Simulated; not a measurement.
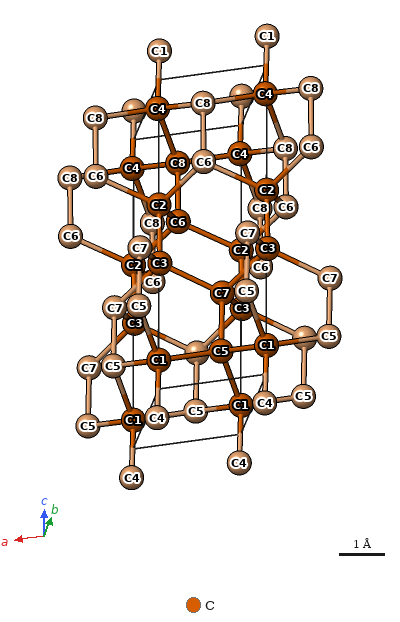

Fig. 1: The input geometry (ball-and-stick view of the cell of the calculation, seen at an oblique angle; neighbours outside the cell are drawn fainter; atoms are numbered from 1 in the order of the input). An atom can appear more than once, as a periodic image.

Single-point calculation, with input and output: C

The run: single-point calculation of C (P1, 8 atoms in the cell). Method and program: DFT r2SCAN, scalar-relativistic, plane waves, PAW, no spin polarisation.

The structure derives from an entry of the Crystallography Open Database. It belongs to a series of runs on one base structure; here: cell sheared at random, sigma 0.01, atoms nudged by 0.01 A. Figures and captions count atoms from 1; the log counts them from 0 in places.

What the program printed:
```
Engine: dft, x86_64-unknown-linux-gnu
Pseudopotentials: kind: paw
Pseudopotential: C, paw, valence charge 4, recommended cutoff 500 eV (meta_gga), C.paw
Functional definition: r2SCAN
  parameter k0 = 0.174
  parameter k1 = 0.065
  parameter a1 = 4.9479
  exchange = r2scan_x(k0 = k0, k1 = k1, a1 = a1)
  correlation = r2scan_c
Crystal: 8 atoms, lattice volume = 45.153 Å³
Basis set: ecut = 500 eV, 1151 PW (Γ), exchange–correlation on 80×80×256 points (64 copies of the dense FFT grid, shifted against one another)
Bands: 24, of which v1, the nominal top of the filled ones, is band 16 counted from 1 (15 counted from 0)
Symmetry: 1 space group operations
Space group: P1 (ITA 1), of the structure as read, at distance tolerance 3.6e-5 Å
k-points: 292 of 576 (time reversal used)
Non-local potential: C, projectors of the file, l = 0: 2, l = 1: 2, l = 2: 1
PAW form: soft (Blöchl's): semilocal exchange-correlation on the pseudo side does not see the compensation charge
PAW frozen core: C, regenerated for the run's functional (the file was generated under x = pbe(κ = 0.804, μ = 0.2195149727645171), c = pbe(β = 0.06672455060314922))
PAW one-centre angular grid: C, 302 points (default); XC on 239 of its mesh's 2573 points in the sphere
Initial density: superposition of atomic densities (neutral atoms: chi_scale 0, normalization atom), corrected by the library's trained network
Initial wavefunctions: pseudopotential atomic-orbital guess
Functional: x = r2scan, c = r2scan; τ floored in thin density (d = 2e-4 eV/Å³)
SCF iter   1: F=—  HF=-2011.945461 eV  |F-HF|=—  |Δ(HF+E_count)|=         —  Δρ=9.49e-3  dr2=1.40e-2  dr2_τ=1.54e0  ethr=1.77e-3  ⟨swp⟩=5.7  Hψ=35109  notcnv=0  defer=148
preconditioner: auto → none  [insulator: Δε(μ)=4.085 eV  Ē_g=18.026 eV  σ=0.050 eV  W_gap=1.00  n_scr=6 (ndim 8)  ℏωp=31.3 eV  f_vac=0.000  D(μ)=0.00/eV (n_scr^D=0)  ε∞_Penn≈4.0]
SCF iter   2: F=—  HF=-2012.171324 eV  |F-HF|=—  |Δ(HF+E_count)|=   2.26e-1  Δρ=5.82e-3  dr2=4.72e-3  dr2_τ=2.66e-4  ethr=4.36e-5  ⟨swp⟩=2.0  Hψ=15639  notcnv=0  defer=719
SCF iter   3: F=—  HF=-2012.172947 eV  |F-HF|=—  |Δ(HF+E_count)|=   1.62e-3  Δρ=1.97e-3  dr2=6.37e-3  dr2_τ=2.07e-4  ethr=1.48e-5  ⟨swp⟩=2.2  Hψ=12271  notcnv=0  defer=427
automatic band count: iteration 3 solves 23 bands in place of 24: the levels show a gap, and the empty bands left out lie too high to hold charge; the band table lists the bands solved (type scf.n_extra_bands for more)
SCF iter   4: F=—  HF=-2012.171439 eV  |F-HF|=—  |Δ(HF+E_count)|=   1.51e-3  Δρ=5.94e-4  dr2=3.79e-4  dr2_τ=1.77e-5  ethr=1.48e-5  ⟨swp⟩=2.0  Hψ=10684  notcnv=0  defer=427
SCF iter   5: F=—  HF=-2012.171367 eV  |F-HF|=—  |Δ(HF+E_count)|=   7.18e-5  Δρ=1.89e-4  dr2=1.46e-5  dr2_τ=2.06e-6  ethr=1.18e-6  ⟨swp⟩=2.2  Hψ=8534  notcnv=0  defer=427
SCF iter   6: F=—  HF=-2012.171363 eV  |F-HF|=—  |Δ(HF+E_count)|=   3.75e-6  Δρ=7.43e-5  dr2=8.91e-7  dr2_τ=1.20e-7  ethr=4.57e-8  ⟨swp⟩=2.3  Hψ=10158  notcnv=0  defer=427
SCF iter   7: F=-2012.171364 eV  HF=-2012.171364 eV  |F-HF|=3.94e-8  |Δ(HF+E_count)|=   5.91e-7  Δρ=1.58e-5  dr2=9.67e-8  dr2_τ=5.25e-9  ethr=3.13e-10  ⟨swp⟩=7.3  Hψ=31754  notcnv=0
SCF 1 converged in 7 iterations: F = -2012.171364 eV  dr2 = 9.67e-8
  greatest PAW one-centre occupation: 0.661 electrons in one spin orbital (limit 2), on the C atom at site 1 (counted from 0), in its partial waves of l = 0
```

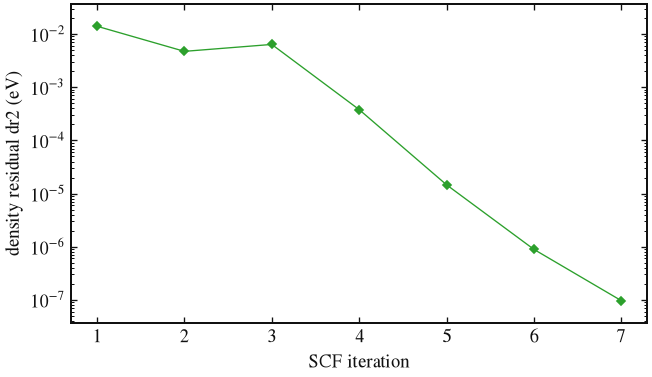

Fig. 2: Convergence of the self-consistent field: density residual dr2 against the SCF iteration. The residual falls almost steadily, with no more than small rises.

```
SCF converged after 7 iterations
Free energy (F): -2012.171364 eV
Harris-Foulkes:  -2012.171364 eV  (|F-HF|=3.94e-8)
Internal energy: -2012.171364 eV  (E = F + TS)
E sigma→0 (E₀):  -2012.171364 eV
Fermi energy:    15.984032 eV
--- Per-component energies (eV) ---
  E_band       = 123.006209
  E_kinetic    = 737.939790
  E_local      = -484.865352  (includes V_loc(G=0)·N_el)
  E_nonlocal   = 210.442092
  E_hartree    = 107.267882
  E_xc         = -383.801931
  E_vxc        = -530.384658  (∫ρ·V_xc dr)
  E_paw        = -805.838316  (= ΣΔE_a)
  E_vpaw       = -52.653041  (= ΣTr[D̂ρ^β])
  E_aug_tail   = 0.000034  (compensation charges beyond the density's cutoff)
  E_vtau       = 27.991640  (kinetic-family band-sum trace: ∫τ·v_τ [+ j·A + Jᵃ·Aᵃ] dr)
  E_ewald      = -1393.117372
  E_core_change = -0.198190  (= ΣΔE_core)
  E_smearing   = -0.000000  (= −TS)
  E_closure    = -0.000000  (closes the sum)
  Σ components = -2012.171364   (vs F -2012.171364, Δ=0.00e0)
--- Forces (eV/Å), atoms counted from 1 ---
  atom   1  C      1.14124980     0.02902769     0.04129021
  atom   2  C     -0.13044657    -0.42765444    -0.85277258
  atom   3  C      0.53184892     0.67219532    -0.44119214
  atom   4  C     -0.95660634    -0.93787648     0.24362814
  atom   5  C     -1.05529859    -0.02839924    -0.08070377
  atom   6  C      0.12004081     0.16838280     0.65725369
  atom   7  C     -0.18787594    -0.35796270     0.56389652
  atom   8  C      0.53709158     0.88230152    -0.13138962
  max |Σ_I F_I| component: 1.45e-5 eV/Å
--- Stress (GPa, compression-positive) ---
       -0.348388     -13.334388     -11.645046
      -13.334387       9.294083     -10.575181
      -11.645048     -10.575183      -7.191111
  P = ⅓ Tr σ = 0.5849 GPa (5.849 kbar)
--- Band table (eV; the first three rows and the last of 292) ---
  k-point 0: bands = ["-9.3810", "-7.6870", "-7.5714", "-3.6551", "-0.6845", "6.1428", "6.2538", "10.1016", "10.7183", "11.2409", "11.4671", "11.8867", "12.1658", "13.1165", "13.3674", "13.9095", "19.0188", "19.0972", "19.2122", "20.9213", "21.0935", "21.6876", "21.8961"]
  k-point 1: bands = ["-9.2713", "-8.3893", "-6.6692", "-4.3535", "0.2034", "3.9993", "8.4575", "10.1615", "10.7646", "10.9001", "11.5174", "11.9379", "12.4647", "12.6173", "13.0054", "13.7189", "19.3060", "19.4101", "19.5615", "20.5642", "20.7317", "21.3663", "22.1211"]
  k-point 2: bands = ["-8.9837", "-8.8936", "-5.5784", "-5.5065", "1.9402", "1.9683", "10.2539", "10.5580", "10.6489", "10.7279", "10.8835", "11.3121", "12.3676", "12.6474", "13.0499", "13.3834", "19.6718", "19.8098", "20.0547", "20.1931", "20.5318", "20.6808", "22.3548"]
  k-point 291: bands = ["-3.3342", "-3.2345", "-1.8897", "-1.7664", "0.5099", "0.6088", "1.1959", "1.4288", "6.1732", "6.3563", "6.9371", "7.0286", "8.4610", "8.6339", "9.3216", "9.4391", "18.4166", "18.5195", "20.6361", "20.9867", "21.0981", "21.2945", "22.8856"]
```

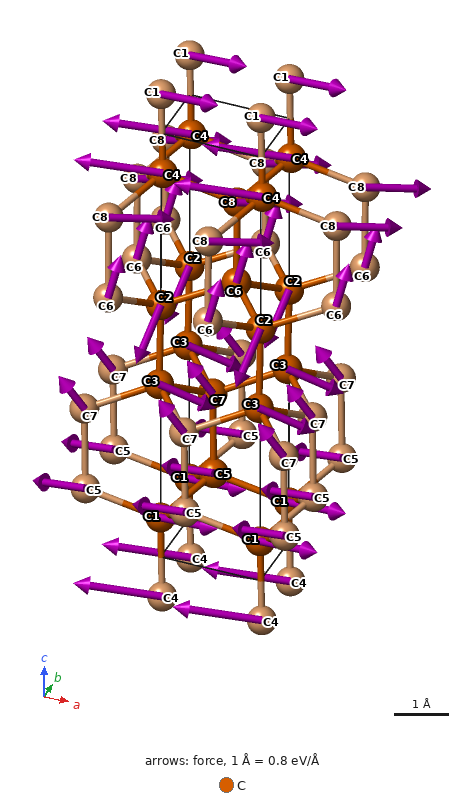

Fig. 3: Forces on the atoms as pink arrows (ball-and-stick view of the cell of the calculation, seen slightly off an axis; neighbours outside the cell are drawn fainter; atoms are numbered from 1 in the order of the input). The largest act on C4 (1.36 eV/Å); C1 (1.14 eV/Å); C5 (1.06 eV/Å); C8 (1.04 eV/Å), among others. The geometry is not a stationary point of this energy.

This output came from the following input.

Input:
```yaml
crystal:
  lattice:
    - [2.5131171097, 0.0297381309, 0.0278122335]
    - [-1.230804578, 2.142532384, 0.0087416748]
    - [0.0917565864, 0.0862773126, 8.3311632773]
  atoms:
    - { symbol: C, position: [-0.0024849339, 0.003252399, 0.0925074985] }
    - { symbol: C, position: [-0.0006067822, 0.0032138199, 0.5947473033] }
    - { symbol: C, position: [-0.0134694006, -0.0098847463, 0.4080310634] }
    - { symbol: C, position: [0.0152559344, 0.0083085047, 0.9064068923] }
    - { symbol: C, position: [0.3412406153, 0.6685658168, 0.1553677688] }
    - { symbol: C, position: [0.6620988399, 0.332365951, 0.654907501] }
    - { symbol: C, position: [0.3298523016, 0.6644435809, 0.3436170377] }
    - { symbol: C, position: [0.6681134254, 0.3297346742, 0.844414935] }
basis:
  ecutwfc: 500
kpoints:
  mp_grid: { grid: [12, 12, 4] }
hamiltonian:
  xc: r2scan
scf:
  occupations: { method: gaussian, width: 0.05 }
output:
  forces: true
  stress: true
  eigenvalues: true
```

Run as:
```bash
dft run input.yaml --threads 2 --pin off --max-ram 5120MiB --backend cpu --events-out ev --progress --plain --runs-dir out
```

Key numbers:

```csv
quantity,value
outcome,converged
space group (tolerance 0.01 Å),P1 (1)
electrons treated,32
free energy,−2012.1714 eV
Fermi energy,15.984 eV
gap on the k-point mesh,4.15 eV
pressure,0.58 GPa
largest force (length of the vector),1.362 eV/Å
hardware,"2 threads of Intel Xeon @ 2.50GHz (Skylake/Cascade Lake), 189 GiB of memory available, shared host"
wall time,55 s (CPU time 1.8 min)
peak memory,0.72 GiB
```
